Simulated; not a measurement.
**BH3Cl (doublet): trial inputs and their diagnosis at distance B1–H4 along a hydrogen transfer = 1.194 Å**

2 inputs are run for BH3Cl (doublet) as typed; the log has to tell whether the result can be used and what must change.

Computed with an electronic-structure code, Gaussian basis. Level: the settings change from run to run.

## 1. The geometry

The geometry derives from fragments relaxed apart (PBE0/def2-TZVP) and kept rigid, so it is no stationary point. A hydrogen atom is moved between rigid fragments.

5 atoms, charge 0, spin multiplicity 2.

Atoms are counted from 1 here; the program's logs count them from 0.

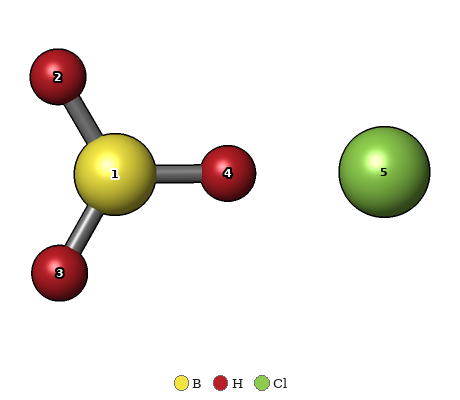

The geometry (boron yellow, hydrogen red, chlorine green); atoms are numbered from 1 in the order of the file.

## 2. Attempt 1

Input file in.yaml:

```yaml
crystal:
  periodic: [false, false, false]
  atoms:
    - {symbol: B, position_ang: [-2.052898, 0.000000, 0.000000]}
    - {symbol: H, position_ang: [-2.649631, 1.033571, 0.000000]}
    - {symbol: H, position_ang: [-2.649631, -1.033571, 0.000000]}
    - {symbol: H, position_ang: [-0.859433, 0.000000, 0.000000]}
    - {symbol: Cl, position_ang: [0.801102, 0.000000, 0.000000]}
basis:
  gaussian: {orbitals: cc-pVDZ, fitting: {mean_field: def2-universal-jkfit}}
magnetization: {spin_polarized: false, initial_magnetization: 1}
correlation: {method: sc_nevpt2, electrons: valence, active_space: {window: {electrons: 5, orbitals: 3}}}
output: {forces: true}
```

Run with:

```console
$ dft run in.yaml --threads 1 --pin off --events-out ev --progress --plain --max-ram 2393MiB
```

Output:

```text
Functional definition: HF
  name "HF"
  cite "Fock, Z. Phys. 61, 126 (1930) doi:10.1007/BF01340294"
  parent pbe
  exchange = exact_x
  correlation = 0
257 factors; integrals over basis functions are off by at most 2.6e-1 eV
mean field evaluation 1: about -13218.5714 eV, gradient 1.4e1 eV
mean field evaluation 2: about -13219.7382 eV, gradient 8.4e0 eV
mean field evaluation 4: about -13220.0983 eV, gradient 1.1e0 eV
mean field evaluation 8: about -13220.1253 eV, gradient 1.7e-6 eV
mean field evaluation 16: about -13220.0006 eV, gradient 1.7e0 eV
mean field evaluation 32: about -13219.4138 eV, gradient 1.9e0 eV
mean field -13220.12529746 eV, -485.8306437588 hartree, gradient 1.7e-6 eV, S^2 0.750000; 7 other end points of the search recorded, 0 dependent functions left out
reference -13220.12529746 eV, -485.8306437588 hartree; 13, 12 occupied and 34, 35 virtual orbitals, 257 factors
state -13220.12529746 eV, -485.8306437588 hartree
state -13220.12529746 eV, -485.8306437588 hartree; corrected -13226.04192467 eV, -486.0480757984 hartree
WARN: 2 active orbitals are nearly empty or full. The corrections depend on them more than the energy does, and are more stable in an active space without them
the calculation of the forces begins
Error: an active orbital is full or empty, and SC-NEVPT2 has no forces then: leave it out of the active space
```

It took 0.9 s on 1 thread of Arm Neoverse V1, shared host.

Diagnosis: The run stopped with an error. It says: «an active orbital is full or empty, and SC-NEVPT2 has no forces then: leave it out of the active space». Cure: drop the forces, or choose an active space whose orbitals are all partly filled.

## 3. Attempt 2

Input file in.yaml:

```yaml
crystal:
  periodic: [false, false, false]
  atoms:
    - {symbol: B, position_ang: [-3.879361, 0.000000, 0.000000]}
    - {symbol: H, position_ang: [-5.007008, 1.953139, 0.000000]}
    - {symbol: H, position_ang: [-5.007008, -1.953139, 0.000000]}
    - {symbol: H, position_ang: [-1.624071, 0.000000, 0.000000]}
    - {symbol: Cl, position_ang: [1.513842, 0.000000, 0.000000]}
basis:
  gaussian: {orbitals: 6-31G}
magnetization: {spin_polarized: false, initial_magnetization: 1}
correlation: {active_space: {window: {electrons: 3, orbitals: 5}, states: [{multiplicity: 2, weights: [0.5, 1]}], root: 1}}
output: {forces: true}
```

Launched as before.

Output, cut to the lines that bear on the results:

```text
Functional definition: HF
  name "HF"
  cite "Fock, Z. Phys. 61, 126 (1930) doi:10.1007/BF01340294"
  parent pbe
[...]
569 factors; integrals over basis functions are off by at most 9.9e-8 eV
[...]
mean field -13207.94363096 eV, -485.3829757722 hartree, gradient 2.5e-6 eV, S^2 0.750000; 13 other end points of the search recorded, 0 dependent functions left out
reference -13207.94363096 eV, -485.3829757722 hartree; 13, 12 occupied and 15, 16 virtual orbitals, 569 factors
state -13209.67520722 eV, -485.4466100260 hartree
state -13209.37148755 eV, -485.4354485340 hartree
[...]
Total energy: -13209.37148755 eV, -485.4354485340 hartree
Atom 0 at    -3.879361     0.000000     0.000000 Å, force     3.282085    -0.000000    -0.000000 eV/Å
Atom 1 at    -5.007008     1.953139     0.000000 Å, force    -0.173692     0.362733     0.000000 eV/Å
Atom 2 at    -5.007008    -1.953139     0.000000 Å, force    -0.173692    -0.362733     0.000000 eV/Å
Atom 3 at    -1.624071     0.000000     0.000000 Å, force    -2.846531     0.000000     0.000000 eV/Å
Atom 4 at     1.513842     0.000000     0.000000 Å, force    -0.088171     0.000000    -0.000000 eV/Å
Dipole moment:    -0.603845    -0.000000     0.000000 e Å
```

Wall time 4.3 s (1 thread of Arm Neoverse V1, shared host).

Diagnosis: The run converged, which proves nothing about the input. The coordinates are scaled by the bohr-ångström factor. The shortest distance is 2.26 Å, against 1.19 Å in the geometry of step 1. Its energy belongs to another geometry. Fix: restore the coordinates in ångström.

## 4. Summary

| attempt | level | ended | cause | time |
| --- | --- | --- | --- | --- |
| 1 | NEVPT2(5,3)/cc-pVDZ | stopped by an error | an active orbital is full or empty, and SC-NEVPT2 has no forces then: leave it out of the active space | 0.9 s |
| 2 | CASSCF(3,5)/6-31G | converged | the coordinates are scaled by the bohr-ångström factor | 4.3 s |

1 stopped by an error, 1 converged. The input that converges on a wrong geometry or spin is the dangerous one: no error points at it, so geometry and ⟨S²⟩ have to be checked.
